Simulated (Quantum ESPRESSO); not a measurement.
# LiTiO2 (R-3m): the O K absorption edge

What does one-electron theory with a core hole give for the O K edge of LiTiO2 (R-3m)?

Main program and level: Quantum ESPRESSO 7.5; X-ray absorption near-edge structure, plane-wave PAW LDA+U, one-electron final states by a Lanczos continued fraction.

**1. The structure**

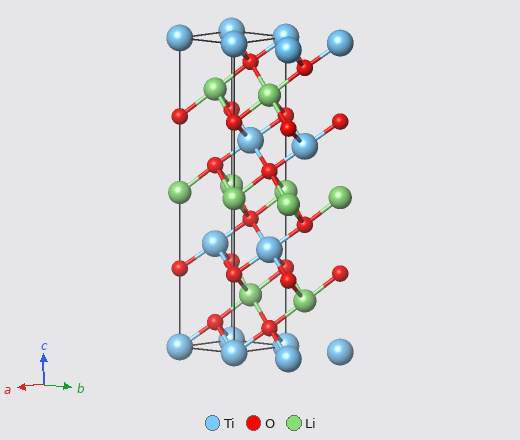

The starting structure, seen from a free direction (titanium blue, oxygen red, lithium green). 1×2×1 cells are drawn. This picture shows the conventional cell, with its axes. Bonds to atoms that aren't drawn are left out. Some periodic images of atoms are drawn too.

Structure file:

```cif
data_structure
_symmetry_space_group_name_H-M 'R-3m:H'
_symmetry_Int_Tables_number 166
_cell_length_a 2.9164
_cell_length_b 2.9164
_cell_length_c 15.0354
_cell_angle_alpha 90.000
_cell_angle_beta 90.000
_cell_angle_gamma 120.000
_cell_volume 110.75
loop_
_atom_site_label
_atom_site_type_symbol
_atom_site_symmetry_multiplicity
_atom_site_Wyckoff_symbol
_atom_site_fract_x
_atom_site_fract_y
_atom_site_fract_z
_atom_site_occupancy
Ti1 Ti 3 a 0.00000 0.00000 0.00000 1
O1 O 6 c 0.66667 0.33333 0.07932 1
Li1 Li 3 b 0.33333 0.66667 0.16667 1
```

**2. Ground state of the crystal**

A plain self-consistent run shows whether there is a gap, which decides the set-up of the core-hole run.

The PAW data sets are made with ld1.x, with reconstruction data.

scf.in

```
&control
   calculation='scf', prefix='x', pseudo_dir='../pp', outdir='tmp', tprnfor=.true.
/
&system
   ibrav=0, nat=4, ntyp=4, nbnd=18
   ecutwfc=52, ecutrho=560
   occupations='smearing', smearing='mv', degauss=0.015
/
&electrons
   conv_thr=4.0e-08, electron_maxstep=120
   mixing_beta=0.3, mixing_mode='local-TF'
/
ATOMIC_SPECIES
Ti 1.0 Ti.lda-spn-kjpaw.UPF
O3 1.0 O.lda-n-kjpaw.UPF
O 1.0 O.lda-n-kjpaw.UPF
Li 1.0 Li.lda-sl-kjpaw.UPF
CELL_PARAMETERS angstrom
  1.45821599 0.84190139 5.01178884
  -1.45821599 0.84190139 5.01178884
  0.00000000 -1.68380279 5.01178884
ATOMIC_POSITIONS crystal
Ti   0.00000000 0.00000000 0.00000000
O3   0.74599000 0.74599000 0.74599000
O    0.25401000 0.25401000 0.25401000
Li   0.50000000 0.50000000 0.50000000
K_POINTS automatic
11 11 11 0 0 0
HUBBARD (ortho-atomic)
U Ti-3d 3
```

Started as:

```
$ OMP_NUM_THREADS=1 mpirun --oversubscribe --bind-to none -np 4 pw.x -nk 4 -in scf.in > scf.out
```

Log:

```text
     [... banner and references ...]
using ibrav=0 with symmetry is DISCOURAGED, use correct ibrav instead

     G-vector sticks info
     --------------------

     Using Slab Decomposition

     bravais-lattice index     =            0
     lattice parameter (alat)  =       9.9911  a.u.
     unit-cell volume          =     249.1287 (a.u.)^3
     number of atoms/cell      =            4
     number of atomic types    =            4
     number of electrons       =        27.00
     number of Kohn-Sham states=           18
     kinetic-energy cutoff     =      52.0000  Ry
     charge density cutoff     =     560.0000  Ry
     scf convergence threshold =      4.0E-08
     mixing beta               =       0.3000
     number of iterations used =            8  local-TF  mixing
     Exchange-correlation= SLA  PZ   NOGX NOGC
                           (   1   1   0   0   0   0   0)
     Hubbard projectors: ortho-atomic
     Hubbard parameters of DFT+U (Dudarev formulation) in eV:
     U(Ti-3d) =  3.0000

     Internal variables: lda_plus_u =T, lda_plus_u_kind = 0

     Internal variables: orbital_resolved =F, hub_pot_fix =F, apply_U = F

     celldm(1)=   9.991134  celldm(2)=   0.000000  celldm(3)=   0.000000
     celldm(4)=   0.000000  celldm(5)=   0.000000  celldm(6)=   0.000000

     crystal axes: (cart. coord. in units of alat)
               a(1) = (   0.275807   0.159237   0.947931 )
               a(2) = (  -0.275807   0.159237   0.947931 )
               a(3) = (   0.000000  -0.318475   0.947931 )

     reciprocal axes: (cart. coord. in units 2 pi/alat)
               b(1) = (  1.812859  1.046655  0.351643 )
               b(2) = ( -1.812859  1.046655  0.351643 )
               b(3) = (  0.000000 -2.093309  0.351643 )

     PseudoPot. #1 for Ti:     Pseudo is Projector augmented-wave + core cor, Zval = 12.0

     ../pp/O.lda-n-kjpaw.UPF
     Pseudo is Projector augmented-wave + core cor, Zval =  6.0
     Shape of augmentation charge: PSQ
     Using radial grid of 1095 points,  4 beta functions with:
                l(1) =   0
                l(2) =   0
                l(3) =   1
                l(4) =   1
     Q(r) pseudized with 0 coefficients

     ../pp/O.lda-n-kjpaw.UPF
     Pseudo is Projector augmented-wave + core cor, Zval =  6.0
     Shape of augmentation charge: PSQ
     Using radial grid of 1095 points,  4 beta functions with:
                l(1) =   0
                l(2) =   0
                l(3) =   1
                l(4) =   1
     Q(r) pseudized with 0 coefficients

     PseudoPot. #4 for Li:     Pseudo is Projector augmented-wave, Zval =  3.0

     atomic species   valence    mass     pseudopotential
     Ti               12.00     1.00000     Ti( 1.00)
     O3                6.00     1.00000     O ( 1.00)
     O                 6.00     1.00000     O ( 1.00)
     Li                3.00     1.00000     Li( 1.00)

      6 Sym. Ops. (no inversion) found

   Cartesian axes

     site n.     atom                  positions (alat units)
         1        Ti     tau(   1) = (   0.0000000   0.0000000   0.0000000  )
         2        O3     tau(   2) = (  -0.0000000  -0.0000000   2.1214417  )
         3        O      tau(   3) = (   0.0000000  -0.0000000   0.7223521  )
         4        Li     tau(   4) = (   0.0000000  -0.0000000   1.4218969  )

     number of k points=   146  Marzari-Vanderbilt smearing, width (Ry)=  0.0150

     Number of k-points >= 100: set verbosity='high' to print them.

     Dense  grid:    55709 G-vectors     FFT dimensions: (  75,  75,  75)

     Smooth grid:    12607 G-vectors     FFT dimensions: (  45,  45,  45)

     Initial potential from superposition of free atoms

     starting charge      26.9941, renormalised to      27.0000

     STARTING HUBBARD OCCUPATIONS:

     =================== HUBBARD OCCUPATIONS ===================
     ------------------------ ATOM    1 ------------------------
[...]
=================== HUBBARD OCCUPATIONS ===================
     ------------------------ ATOM    1 ------------------------
     Tr[ns(  1)] =   1.79766
     eigenvalues:
[...]
eigenvectors (columns):
[...]
occupation matrix ns (before diag.):
[...]
Number of occupied Hubbard levels =    1.7977

     total energy              =    -276.48891623 Ry
     estimated scf accuracy    <       1.24350146 Ry

     iteration #  2     ecut=    52.00 Ry     beta= 0.30
     Davidson diagonalization with overlap
     ethr =  4.61E-03,  avg # of iterations =  2.0

     total energy              =    -276.40848375 Ry
     estimated scf accuracy    <       0.45660839 Ry

     iteration #  3     ecut=    52.00 Ry     beta= 0.30
     Davidson diagonalization with overlap
     ethr =  1.69E-03,  avg # of iterations =  2.1

     total energy              =    -276.52035001 Ry
     estimated scf accuracy    <       0.01705056 Ry

     iteration #  4     ecut=    52.00 Ry     beta= 0.30
     Davidson diagonalization with overlap
     c_bands:  5 eigenvalues not converged
     c_bands:  1 eigenvalues not converged
     ethr =  6.32E-05,  avg # of iterations = 13.3

     total energy              =    -276.55629716 Ry
     estimated scf accuracy    <       0.02310590 Ry

     iteration #  5     ecut=    52.00 Ry     beta= 0.30
     Davidson diagonalization with overlap
     ethr =  6.32E-05,  avg # of iterations =  6.5

     total energy              =    -276.55543582 Ry
     estimated scf accuracy    <       0.04688483 Ry

[...]
c_bands:  2 eigenvalues not converged
     c_bands:  5 eigenvalues not converged
     c_bands:  5 eigenvalues not converged
[...]
total energy              =    -276.57460657 Ry
[...]
iteration # 19     ecut=    52.00 Ry     beta= 0.30
     Davidson diagonalization with overlap
[...]
c_bands:  4 eigenvalues not converged
     ethr =  2.27E-10,  avg # of iterations = 18.1

     total energy              =    -276.57460689 Ry
     estimated scf accuracy    <       0.00000004 Ry

     iteration # 20     ecut=    52.00 Ry     beta= 0.30
     Davidson diagonalization with overlap
     c_bands:  3 eigenvalues not converged
     c_bands:  1 eigenvalues not converged
     ethr =  1.51E-10,  avg # of iterations =  7.6

     total energy              =    -276.57460692 Ry
     estimated scf accuracy    <       0.00000006 Ry

     iteration # 21     ecut=    52.00 Ry     beta= 0.30
     Davidson diagonalization with overlap
     ethr =  1.51E-10,  avg # of iterations =  2.2

     End of self-consistent calculation

     =================== HUBBARD OCCUPATIONS ===================
     ------------------------ ATOM    1 ------------------------
     Tr[ns(  1)] =   2.50064
     eigenvalues:
[...]
eigenvectors (columns):
[...]
occupation matrix ns (before diag.):
[...]
0.000  0.000  0.253  0.018 -0.000
       0.000 -0.000  0.018  0.248 -0.000
       0.000  0.018 -0.000 -0.000  0.248

     Number of occupied Hubbard levels =    2.5006

     Number of k-points >= 100: set verbosity='high' to print the bands.

     the Fermi energy is    11.4935 ev

!    total energy              =    -276.57460690 Ry
     total all-electron energy =     -2018.349292 Ry
     estimated scf accuracy    <       0.00000003 Ry
     smearing contrib. (-TS)   =      -0.00053447 Ry
     internal energy E=F+TS    =    -276.57407243 Ry

     The total energy is F=E-TS. E is the sum of the following terms:
     one-electron contribution =     -73.65856172 Ry
     hartree contribution      =      49.75369565 Ry
     xc contribution           =     -36.63233238 Ry
     ewald contribution        =    -137.03684603 Ry
     Hubbard energy            =       0.20644804 Ry
     one-center paw contrib.   =     -79.20647598 Ry

     convergence has been achieved in  21 iterations

     Forces acting on atoms (cartesian axes, Ry/au):

     atom    1 type  1   force =    -0.00000000   -0.00000000   -0.00000225
     atom    2 type  2   force =    -0.00000000    0.00000000   -0.01555225
     atom    3 type  3   force =     0.00000000   -0.00000000    0.01554690
     atom    4 type  4   force =     0.00000000   -0.00000000    0.00000760

     Total force =     0.021990     Total SCF correction =     0.000098

     XML data file, charge density, pseudopotentials, collected wavefunctions

=------------------------------------------------------------------------------=
   JOB DONE.
=------------------------------------------------------------------------------=
```

Elapsed: 3.3 min, on 4 MPI ranks of Arm Neoverse V2, shared host; peak memory 0.15 GiB.

Absorbing atoms carry a label of their own (element plus a letter or digit), as the spectrum program needs them as separate species.

The mesh shows no gap, so the system is treated as a metal and the core electron is put at the Fermi level (neutral cell).

**3. Spectrum without a core hole, O atom 2**

This cheap baseline ignores the attraction of the hole: it shows the absorber's empty states as they are in the ground state.

The absorber has 3 Ti at 2.06 Å and 3 Li at 2.14 Å (distorted octahedral, site symmetry 3m).

xspectra.in

```
&input_xspectra
   calculation='xanes_dipole', edge='K'
   prefix='x', outdir='tmp', xiabs=2, xe0=11.4935
   xonly_plot=.false., x_save_file='xanes.sav'
   xniter=3000, xcheck_conv=20, xerror=0.005
   xcoordcrys=.false., xepsilon(1)=1, xepsilon(2)=0, xepsilon(3)=0
/
&plot
   xnepoint=413, xemin=-10, xemax=45, terminator=.true., cut_occ_states=.true.
   xgamma=0.4
/
&pseudos
   filecore='../O.wfc'
/
&cut_occ
   cut_desmooth=0.1, cut_stepl=0.05, cut_stepu=0.05, cut_ierror=1e-5
/
12 12 12 0 0 0
```

Started as:

```
$ OMP_NUM_THREADS=1 mpirun --oversubscribe --bind-to none -np 4 xspectra.x -nk 4 -in xspectra.in > xspectra.out
```

Log:

```text
     [... banner and references ...]
Reading input_file

     calculation: xanes_dipole

     xepsilon  [cartesian coordinates]:   1.000000   0.000000   0.000000

     xonly_plot: FALSE
        => complete calculation: Lanczos + spectrum plot

     filecore (core-wavefunction file): ../O.wfc

     main plot parameters:
        cut_occ_states: TRUE
        gamma_mode:  constant
        -> using xgamma [eV]:  0.40
        xemin [eV]: -10.00
        xemax [eV]:  45.00
        xnepoint:  413
        xe0 [eV]:  11.493500 (energy zero read in input file)

[...]
Results of STEP 1 successfully written in x_save_file
     x_save_file name:
     ->  xanes.sav
     x_save_file version:  2

     ... End STEP 1 ...

     ... Begin STEP 2 ...

     The spectrum is calculated using the following parameters:
        xe0 [eV]:   11.4935
        the occupied states are elimintate from the spectrum
        xemin [eV]: -10.00
        xemax [eV]:  45.00
        xnepoint:  413
        constant broadening parameter [eV]:    0.400
        Core level energy [eV]:  -543.1
         (from electron binding energy of neutral atoms in X-ray data booklet)

     Cross-section successfully written in xanes.dat

     ... End STEP 2 ...

                                END JOB XSpectra
```

Wall time 8 min (4 MPI ranks); peak memory 0.19 GiB; 32 min of CPU time.

The O K spectrum, O atom 2, no core hole (energy from the energy zero of the input (xe0, at the border of filled and empty states); intensity scaled to a mean of 1 over the first 20 eV; the points at xe0, where the cut of filled states can leave a spike, are interpolated; polarised curves are means over the symmetry-equivalent atoms):

```tsv
E (eV)	isotropic	ε ⊥ c	ε ∥ c
-2.0	0.07	0.07	0.07
-0.5	0.26	0.25	0.28
1.0	1.01	0.91	1.23
2.5	0.96	1.10	0.69
4.0	0.71	0.70	0.74
5.5	0.65	0.67	0.62
7.0	1.19	1.01	1.54
8.5	1.47	1.45	1.52
10.0	1.83	1.66	2.17
11.5	1.25	1.37	1.01
13.0	1.40	1.37	1.45
14.5	0.55	0.50	0.65
16.0	0.62	0.68	0.49
17.5	0.55	0.67	0.32
19.0	0.41	0.44	0.35
20.5	0.27	0.27	0.27
22.0	0.39	0.43	0.31
23.5	0.49	0.50	0.47
25.0	0.43	0.38	0.53
26.5	0.53	0.40	0.80
28.0	0.81	0.62	1.20
29.5	0.89	0.82	1.02
31.0	1.04	1.12	0.88
```

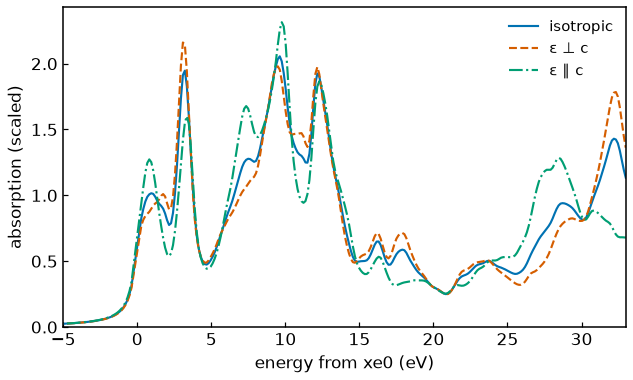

The O K edge, O atom 2, no core hole: main maxima at 3.2, 9.6 and 12.2 eV.

Main maxima below 24 eV (height): 0.9 eV (1.02), 3.2 eV (1.95), 9.6 eV (2.06), 12.2 eV (1.93), 16.3 eV (0.65) and 17.9 eV (0.59). A K edge sees empty p states; the first features are O p mixed into the empty d states of the Ti neighbours, and the broad ones above probably into the cations' higher empty bands.

**4. Another broadening**

The final state's lifetime shortens with energy, so measured features broaden above the edge; the saved Lanczos coefficients are redrawn with a width that grows.

xspectra_plot.in

```
&input_xspectra
   calculation='xanes_dipole', edge='K'
   prefix='x', outdir='tmp', xiabs=2, xe0=11.4935
   xonly_plot=.true., x_save_file='xanes.sav'
   xniter=3000, xcheck_conv=20, xerror=0.005
   xcoordcrys=.false., xepsilon(1)=1, xepsilon(2)=0, xepsilon(3)=0
/
&plot
   xnepoint=413, xemin=-10, xemax=45, terminator=.true., cut_occ_states=.true.
   gamma_mode='variable', gamma_energy(1)=4, gamma_energy(2)=25, gamma_value(1)=0.3, gamma_value(2)=2.5
/
&pseudos
   filecore='../O.wfc'
/
&cut_occ
   cut_desmooth=0.1, cut_stepl=0.05, cut_stepu=0.05, cut_ierror=1e-5
/
12 12 12 0 0 0
```

Started as:

```
$ OMP_NUM_THREADS=1 xspectra.x -in xspectra_plot.in > xspectra_plot.out
```

Log:

```text
     [... banner and references ...]
Reading input_file
     -------------------------------------------------------------------------

     calculation: xanes_dipole

     xonly_plot: TRUE
        => only the spectrum plot

     main plot parameters:
        cut_occ_states: TRUE
        gamma_mode:  variable
        -> first, constant up to point ( 4.00, 0.30) [eV]
        -> then, linear up to point (25.00, 2.50) [eV]
        -> finally, constant up to xemax
        xemin [eV]: -10.00
        xemax [eV]:  45.00
        xnepoint:  413
[...]
xemin [eV]: -10.00
        xemax [eV]:  45.00
        xnepoint:  413
        energy-dependent broadening parameter:
         -> first, constant up to point ( 4.00, 0.30) [eV]
         -> then, linear up to point (25.00, 2.50) [eV]
         -> finally, constant up to xemax
        Core level energy [eV]:  -543.1
         (from electron binding energy of neutral atoms in X-ray data booklet)

     Cross-section successfully written in xanes.dat

     -------------------------------------------------------------------------
                                END JOB XSpectra
     -------------------------------------------------------------------------
[key lines of the parts left out:]
Fermi level [eV]:  11.8558
```

Wall time 33 s (1 MPI rank); peak memory 0.16 GiB.

With a Lorentzian half width 0.3 eV up to 4 eV, rising linearly to 2.5 eV at 25 eV, the maxima are 0.9 eV (1.08), 3.2 eV (2.29), 9.5 eV (1.68) and 12.0 eV (1.40).

**5. Supercell without a hole, the energy reference**

The photon energy needs a difference of total energies, so the cell and mesh of the coming hole run are first run without a hole.

scf.in

```
&control
   calculation='scf', prefix='x', pseudo_dir='../pp', outdir='tmp', tprnfor=.true.
/
&system
   ibrav=0, nat=16, ntyp=3, nbnd=66
   ecutwfc=52, ecutrho=560
   occupations='smearing', smearing='mv', degauss=0.015
/
&electrons
   conv_thr=1.6e-07, electron_maxstep=120
   mixing_beta=0.3, mixing_mode='local-TF'
/
ATOMIC_SPECIES
Ti 1.0 Ti.lda-spn-kjpaw.UPF
O 1.0 O.lda-n-kjpaw.UPF
Li 1.0 Li.lda-sl-kjpaw.UPF
CELL_PARAMETERS angstrom
  -2.91643198 5.05140837 0.00000000
  2.91643198 5.05140837 0.00000000
  0.00000000 -3.36760558 -5.01178884
ATOMIC_POSITIONS crystal
Ti   0.00000000 0.00000000 0.00000000
Ti   0.50000000 0.00000000 0.00000000
Ti   0.00000000 0.50000000 0.00000000
Ti   0.50000000 0.50000000 0.00000000
O    0.25401000 0.25401000 0.76203000
O    0.75401000 0.25401000 0.76203000
O    0.25401000 0.75401000 0.76203000
O    0.75401000 0.75401000 0.76203000
O    0.74599000 0.74599000 0.23797000
O    0.24599000 0.74599000 0.23797000
O    0.74599000 0.24599000 0.23797000
O    0.24599000 0.24599000 0.23797000
Li   0.50000000 0.50000000 0.50000000
Li   0.00000000 0.50000000 0.50000000
Li   0.50000000 0.00000000 0.50000000
Li   0.00000000 0.00000000 0.50000000
K_POINTS automatic
5 5 5 0 0 0
HUBBARD (ortho-atomic)
U Ti-3d 3
```

Started as:

```
$ OMP_NUM_THREADS=1 mpirun --oversubscribe --bind-to none -np 4 pw.x -nk 4 -in scf.in > scf.out
```

Log:

```text
     [... banner and references ...]
[banner, memory and clock lines left out]
Found identity + ( -0.5000  0.0000  0.0000) symmetry
     This is a supercell, fractional translations are disabled
     using ibrav=0 with symmetry is DISCOURAGED, use correct ibrav instead

     G-vector sticks info

     bravais-lattice index     =            0
     lattice parameter (alat)  =      11.0225  a.u.
     unit-cell volume          =     996.5147 (a.u.)^3
[...]
atom    1 type  1   force =     0.00000000    0.00000000   -0.00000000
     atom    2 type  1   force =    -0.00000000   -0.00000000    0.00000000
     atom    3 type  1   force =    -0.00000000   -0.00000000    0.00000000
[...]
atom   15 type  3   force =    -0.00000000    0.00000000   -0.00000000
     atom   16 type  3   force =    -0.00000000    0.00000000   -0.00000000

     Total force =     0.043660     Total SCF correction =     0.000182

     XML data file, charge density, pseudopotentials, collected wavefunctions
[key lines of the parts left out:]
!    total energy              =   -1106.29916353 Ry
the Fermi energy is    11.4982 ev
convergence has been achieved in  24 iterations
```

The job ended after 6.2 min (4 MPI ranks; peak memory 0.42 GiB; 25 min of CPU time).

Reference energy: -109844.174 eV with the cores included.

(Continued in part 2 of 3.)

[Banner, clock and machine lines of the logs are left out without a mark of their own.]

[Logs are printed without paths, hosts, clocks, repeated set-up lines and the standing remarks that a program may print on its own settings, such as how far it seeks lower states.]

[Hosts, paths, dates, database ids (printed as entryN), source tags and the programs' standing remarks are cut or masked in the printed files.]

[Lists of maxima count a maximum above −3 eV only where it reaches 4 % of the highest in the window and stands out from its surroundings by 2 % of it (1.5 % where it reaches 55 %); shoulders and weaker maxima are passed over, and of the rest the first, up to two pre-edge ones and the few strongest are named.]
